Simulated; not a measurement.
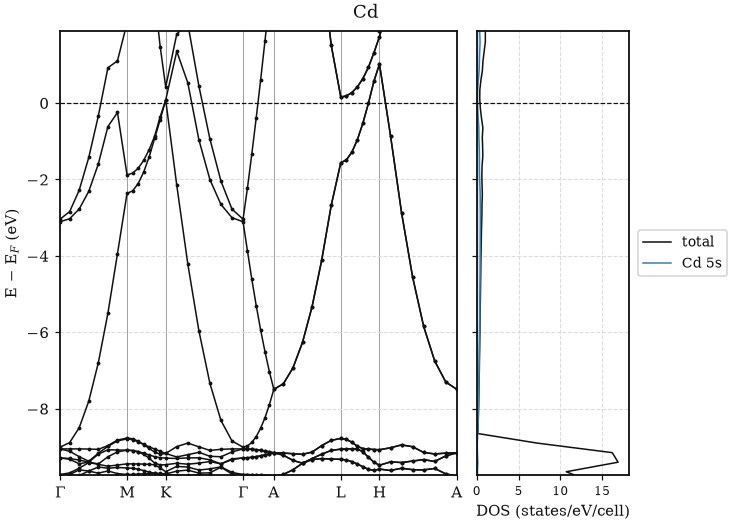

Figure made from data computed with an electronic-structure code.

Band structure and density of states. Energies are counted from the Fermi level. The path runs straight from each named point to the next. The partial curves are projected on Löwdin-orthogonalised atomic shells; they sum to less than the total at higher energies, where shells without a projector contribute.

> What lattice type does the k path imply?

A hexagonal (primitive) lattice: the path Γ–M–K–Γ–A–L–H–A runs through the special points of its Brillouin zone.

Input of the run:

```
crystal:
  lattice:
    - [3.01376886, 0.0, 0.0]
    - [-1.50688443, 2.61000026, 0.0]
    - [0.0, 0.0, 5.68359645]
  atoms:
    - { symbol: Cd, position: [0.33333, 0.66667, 0.25] }
    - { symbol: Cd, position: [0.66666, 0.33333, 0.75] }
  symmetry: { tolerance: 0.0003 }
kpoints:
  mp_grid: { grid: [13, 13, 6], shift: [0, 0, 0] }
  band_path:
    path:
      - [0.0, 0.0, 0.0]
      - [0.5, 0.0, 0.0]
      - [0.33333333, 0.33333333, 0.0]
      - [0.0, 0.0, 0.0]
      - [0.0, 0.0, 0.5]
      - [0.5, 0.0, 0.5]
      - [0.33333333, 0.33333333, 0.5]
      - [0.0, 0.0, 0.5]
    npoints: 7
magnetization:
  spin_polarized: false
scf:
  occupations: { method: fermi_dirac }
  lower_state_search: "off"
  max_iter: 200
hamiltonian:
  pseudopotentials: { kind: paw }
  xc: { exchange: r2scan, correlation: pbe }
basis:
  ecutwfc: 500
  fft_grid_basis: typed
output:
  forces: true
  stress: true
  eigenvalues: true
  bader: true
  populations: true
  elf: true
  write_potential: true
  volumetric_format: npy
  dos:
    e_range: [-12, 8]
    de: 0.05
    projected: { site_lists: { Cd: [Cd] } }
checkpoint:
  read: saved_state
```

> Is there a gap at the Fermi level?

A metal: 3 bands cross the Fermi level along this path.

> On which lines of the path do bands cross the Fermi level?

Bands cross the Fermi level on Γ–M, M–K, K–Γ, Γ–A, L–H and H–A, and not on A–L.

> What is the density of states at the Fermi level?

The density of states at the Fermi level is about 0.39 per eV and cell (mean within 0.25 eV), or 0.2 per atom.

> Where is the tallest peak in the window, and which states make it?

The tallest peak in the window is at −9.4 eV; by projected weight it is Cd 4d almost alone.

Timing: the run behind this (2 atoms in its input) took 20 s (wall time) on one thread (processor not recorded). The program was a development build.
